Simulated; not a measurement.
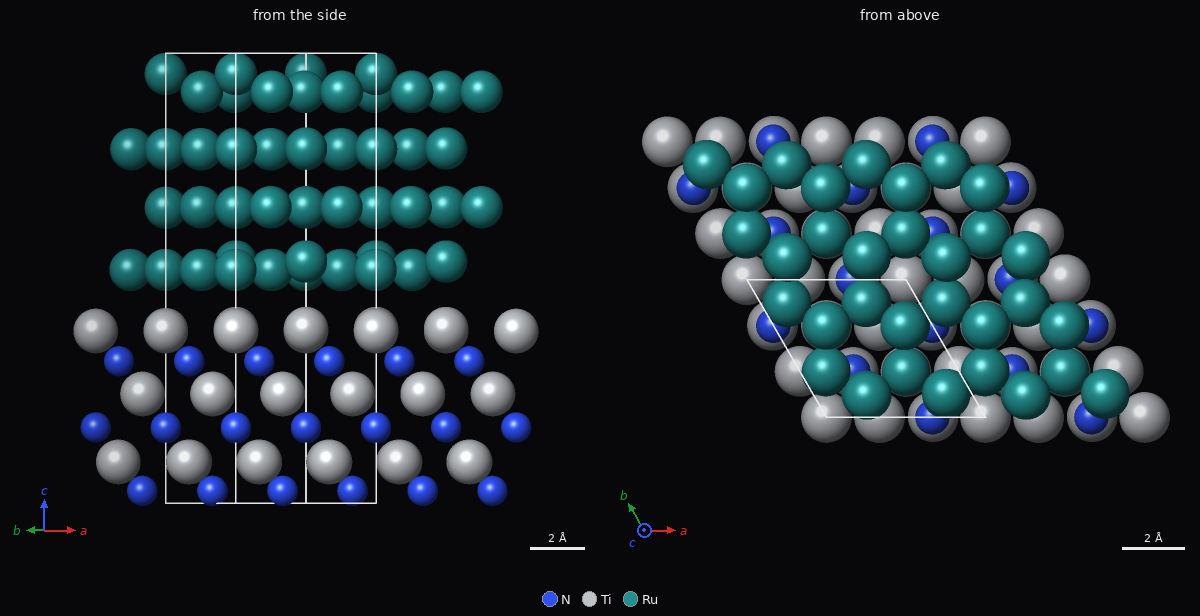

A spheres-only picture of a periodic stack of two materials, seen from the side and from above; the box is the simulation cell in a reduced setting, and 2×2 cells are drawn in the plane (a layer on the cell's face shows at both ends).

Give the two components and their Miller indices.

Answer. TiN (1 1 1) (Fm-3m, 18 atoms) and Ru (0 0 1) (P6_3/mmc, 16 atoms).

Give the in-plane cell and the period of the stack.

Answer. The in-plane vectors are 5.20 and 5.20 Å long, those of TiN, to which Ru is strained; the stack repeats after 16.7 Å.

The atoms and the stacking vector were relaxed with the program, DFT PBE, scalar-relativistic, plane waves, PAW, the in-plane cell held. The two parents, named as they started, are listed structures, not always the stable forms, and thin layers can change their stacking on relaxation.

Cost: the PBE cell relaxation behind this (34 atoms in its input) took 5.9 min (wall time) on 8 threads of AMD EPYC 9R45 (Zen 5), with a peak memory of 5.4 GiB. The host was shared, so the time is rough. The program was a development build.
